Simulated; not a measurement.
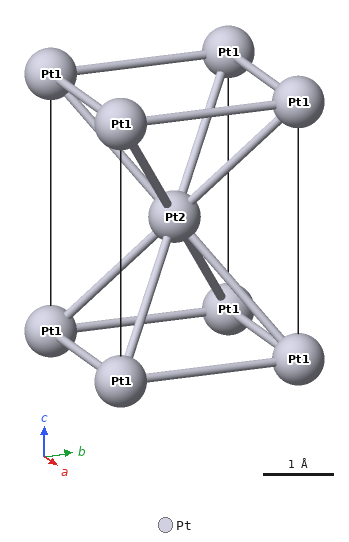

Figure 1. The input geometry (ball-and-stick view of the reduced cell, seen slightly off an axis; atoms are numbered from 1 in the order of the input). Near neighbours in the crystal (not all of them lie inside the picture): Pt has 12 Pt at 2.72 to 2.80 Å.

## Single-point calculation, with input and output: Pt

System: Pt (2 atoms in the cell).
Method: DFT r2SCAN, scalar-relativistic, plane waves, PAW, no spin polarisation.

The structure derives from a Materials Project entry. It belongs to a series of runs on one base structure; here: band edges of the strained film's bulk. Figures and captions count atoms from 1; the log counts them from 0 in places.

### Input file
```yaml
crystal:
  lattice:
    - [3.8492787794, 0.0, 0.0008242923]
    - [0.0, 3.8492788677, 0.0]
    - [-1.924205518, 0.0, 2.0322534949]
  atoms:
    - { symbol: Pt, position: [0.0, 0.0, 0.0] }
    - { symbol: Pt, position: [0.5, 0.5, 0.0] }
basis:
  ecutwfc: 500
kpoints:
  mp_grid: { grid: [9, 9, 17] }
hamiltonian:
  xc: r2scan
scf:
  occupations: { method: gaussian, width: 0.1 }
output:
  forces: true
  stress: true
  eigenvalues: true
```

Run as:
```bash
dft run input.yaml --threads 8 --pin off --max-ram 20480MiB --backend cpu --events-out ev --progress --plain --runs-dir out
```

### The program's output
```
Engine: dft, aarch64-unknown-linux-gnu
Pseudopotentials: kind: paw
Pseudopotential: Pt, paw, valence charge 18, recommended cutoff 500 eV (meta_gga), Pt.paw
Functional definition: r2SCAN
  parameter k0 = 0.174
  parameter k1 = 0.065
  parameter a1 = 4.9479
  exchange = r2scan_x(k0 = k0, k1 = k1, a1 = a1)
  correlation = r2scan_c
Crystal: 2 atoms, lattice volume = 30.118 Å³
Basis set: ecut = 500 eV, 763 PW (Γ), exchange–correlation on 120×120×96 points (64 copies of the dense FFT grid, shifted against one another)
Bands: 22, of which v1, the nominal top of the filled ones, is band 18 counted from 1 (17 counted from 0)
Symmetry: 8 space group operations
Space group: C2/m (ITA 12), of the structure as read, at distance tolerance 3.1e-5 Å
k-points: 385 of 1377
Non-local potential: Pt, projectors of the file, l = 0: 3, l = 1: 2, l = 2: 2, l = 3: 1
PAW form: soft (Blöchl's): semilocal exchange-correlation on the pseudo side does not see the compensation charge
PAW frozen core: Pt, regenerated for the run's functional (the file was generated under x = pbe(κ = 0.804, μ = 0.2195149727645171), c = pbe(β = 0.06672455060314922))
PAW one-centre angular grid: Pt, 590 points (default); XC on 160 Gauss nodes
Initial density: superposition of atomic densities (neutral atoms: chi_scale 0, normalization atom), corrected by the library's trained network
Initial wavefunctions: pseudopotential atomic-orbital guess
Functional: x = r2scan, c = r2scan; τ floored in thin density (d = 2e-4 eV/Å³)
SCF iter   1: F=—  HF=-25073.545667 eV  |F-HF|=—  |Δ(HF+E_count)|=         —  Δρ=1.39e-2  dr2=4.49e-2  dr2_τ=2.37e-2  ethr=1.77e-3  ⟨swp⟩=5.2  Hψ=34896  notcnv=0
preconditioner: auto → Kerker (q_TF=auto, 2.811 Å⁻¹)  [metal: Δε(μ)=0.005 eV  Ē_g=9.855 eV  σ=0.100 eV  W_gap=0.03  n_scr=14 (ndim 8)  ℏωp=30.3 eV  f_vac=0.000  D(μ)=3.44/eV (n_scr^D=44)]
SCF iter   2: F=—  HF=-25073.554324 eV  |F-HF|=—  |Δ(HF+E_count)|=   8.66e-3  Δρ=6.62e-3  dr2=8.85e-3  dr2_τ=1.32e-3  ethr=1.25e-4  ⟨swp⟩=2.2  Hψ=15101  notcnv=0
SCF iter   3: F=—  HF=-25073.554686 eV  |F-HF|=—  |Δ(HF+E_count)|=   3.62e-4  Δρ=1.67e-3  dr2=5.07e-4  dr2_τ=2.61e-5  ethr=2.46e-5  ⟨swp⟩=2.0  Hψ=11878  notcnv=0
SCF iter   4: F=—  HF=-25073.554951 eV  |F-HF|=—  |Δ(HF+E_count)|=   2.65e-4  Δρ=3.87e-4  dr2=2.91e-5  dr2_τ=2.23e-6  ethr=1.41e-6  ⟨swp⟩=2.0  Hψ=12207  notcnv=0
SCF iter   5: F=—  HF=-25073.554993 eV  |F-HF|=—  |Δ(HF+E_count)|=   4.14e-5  Δρ=1.22e-4  dr2=3.74e-6  dr2_τ=1.90e-7  ethr=8.08e-8  ⟨swp⟩=2.4  Hψ=14128  notcnv=0
SCF iter   6: F=—  HF=-25073.554998 eV  |F-HF|=—  |Δ(HF+E_count)|=   5.00e-6  Δρ=2.49e-5  dr2=1.63e-7  dr2_τ=3.29e-8  ethr=1.04e-8  ⟨swp⟩=2.0  Hψ=12336  notcnv=0
SCF iter   7: F=-25073.554998 eV  HF=-25073.554998 eV  |F-HF|=6.52e-9  |Δ(HF+E_count)|=   6.83e-8  Δρ=9.09e-6  dr2=1.93e-8  dr2_τ=6.79e-10  ethr=2.78e-10  ⟨swp⟩=4.8  Hψ=31309  notcnv=0
SCF 1 converged in 7 iterations: F = -25073.554998 eV  dr2 = 1.93e-8
  greatest PAW one-centre occupation: 1.000 electrons in one spin orbital (limit 2), on the Pt atom at site 1 (counted from 0), in its partial waves of l = 0
```

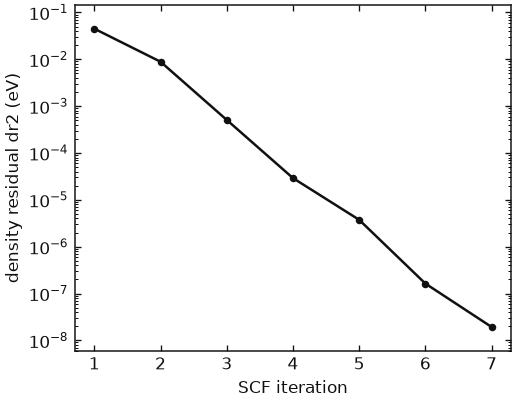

Figure 2. Convergence of the self-consistent field: density residual dr2 against the SCF iteration. The residual falls at every step.

```
SCF converged after 7 iterations
Free energy (F): -25073.554998 eV
Harris-Foulkes:  -25073.554998 eV  (|F-HF|=6.52e-9)
Internal energy: -25073.537855 eV  (E = F + TS)
E sigma→0 (E₀):  -25073.546427 eV
Entropy (-TS):   -0.017142 eV (-8.571 meV/atom)
Fermi energy:    23.162120 eV
--- Per-component energies (eV) ---
  E_band       = -292.616923
  E_kinetic    = 1277.170918
  E_local      = -2928.686504  (includes V_loc(G=0)·N_el)
  E_nonlocal   = 404.130879
  E_hartree    = 1091.573666
  E_xc         = -500.905932
  E_vxc        = -676.034836  (∫ρ·V_xc dr)
  E_paw        = -18959.895601  (= ΣΔE_a)
  E_vpaw       = -595.517157  (= ΣTr[D̂ρ^β])
  E_aug_tail   = 0.000309  (compensation charges beyond the density's cutoff)
  E_vtau       = 43.165797  (kinetic-family band-sum trace: ∫τ·v_τ [+ j·A + Jᵃ·Aᵃ] dr)
  E_ewald      = -5456.462601
  E_core_change = -0.462989  (= ΣΔE_core)
  E_smearing   = -0.017142  (= −TS)
  E_closure    = 0.000000  (closes the sum)
  Σ components = -25073.554998   (vs F -25073.554998, Δ=0.00e0)
--- Forces (eV/Å), atoms counted from 1 ---
  atom   1  Pt     0.00000000     0.00000000     0.00000000
  atom   2  Pt    -0.00000000     0.00000000     0.00000000
  max |Σ_I F_I| component: 9.47e-30 eV/Å
--- Stress (GPa, compression-positive) ---
        7.253309      -0.000000       0.025803
       -0.000000       7.039885      -0.000000
        0.025802      -0.000000      -0.016390
  P = ⅓ Tr σ = 4.7589 GPa (47.589 kbar)
--- Band table (eV; the first three rows and the last of 385) ---
  k-point 0: bands = ["-77.3764", "-77.3213", "-31.2432", "-30.9902", "-30.9358", "-30.7643", "-30.7435", "-30.7393", "12.6900", "15.8875", "16.3191", "18.8189", "19.4865", "19.4891", "21.0061", "21.8017", "23.0732", "23.4027", "24.0339", "25.5231", "33.0975", "34.7110"]
  k-point 1: bands = ["-77.3749", "-77.3213", "-31.2349", "-30.9987", "-30.9361", "-30.7806", "-30.7490", "-30.7447", "12.8712", "16.0128", "16.4432", "18.7126", "19.5852", "19.5877", "20.8715", "21.8437", "22.5259", "22.8426", "24.0342", "26.4912", "32.6370", "34.8950"]
  k-point 2: bands = ["-77.3706", "-77.3213", "-31.2112", "-31.0230", "-30.9368", "-30.8273", "-30.7646", "-30.7604", "13.3985", "16.3602", "16.8128", "18.4191", "19.8773", "19.8798", "20.5107", "21.1669", "21.9654", "22.2347", "24.0349", "28.1136", "31.9928", "34.3525"]
  k-point 384: bands = ["-77.3403", "-77.3373", "-31.2396", "-31.2230", "-30.8778", "-30.8587", "-30.8036", "-30.7882", "15.7220", "15.9271", "18.7741", "18.8948", "19.6256", "19.6317", "20.9366", "21.0016", "22.5705", "22.9403", "23.7303", "24.8164", "30.1089", "31.3281"]
```

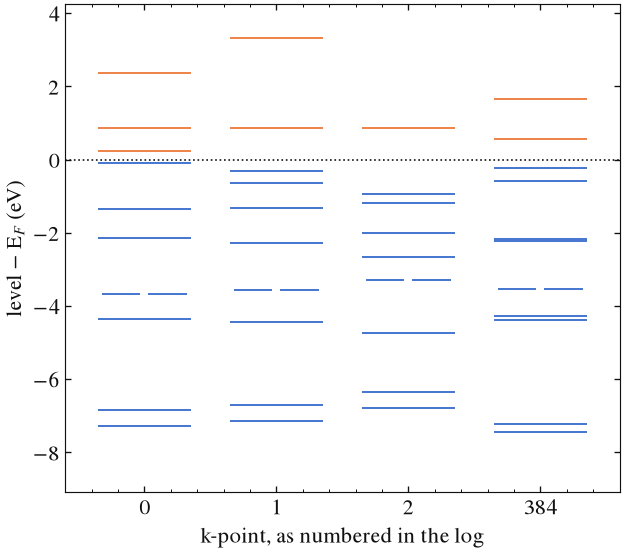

Figure 3. Kohn–Sham levels near the Fermi level (dotted) at the few k-points that the log prints; levels within 0.02 eV of each other stand side by side. The system is metallic on the full mesh.

### Results in brief

```json
{"quantity": "outcome", "value": "converged"}
{"quantity": "space group (tolerance 0.01 Å)", "value": "I4/mmm (139)"}
{"quantity": "electrons treated", "value": "36"}
{"quantity": "free energy", "value": "−25073.5550 eV"}
{"quantity": "Fermi energy", "value": "23.162 eV"}
{"quantity": "gap on the k-point mesh", "value": "none (metallic)"}
{"quantity": "pressure", "value": "4.76 GPa"}
{"quantity": "largest force (length of the vector)", "value": "under 0.001 eV/Å"}
{"quantity": "hardware", "value": "8 threads of Arm Neoverse V2, 24 GiB of memory available, shared host"}
{"quantity": "wall time", "value": "3.9 s (CPU time 26 s)"}
{"quantity": "peak memory", "value": "0.63 GiB"}
```

### Remarks

Spin–orbit coupling is left out, which matters for Pt.
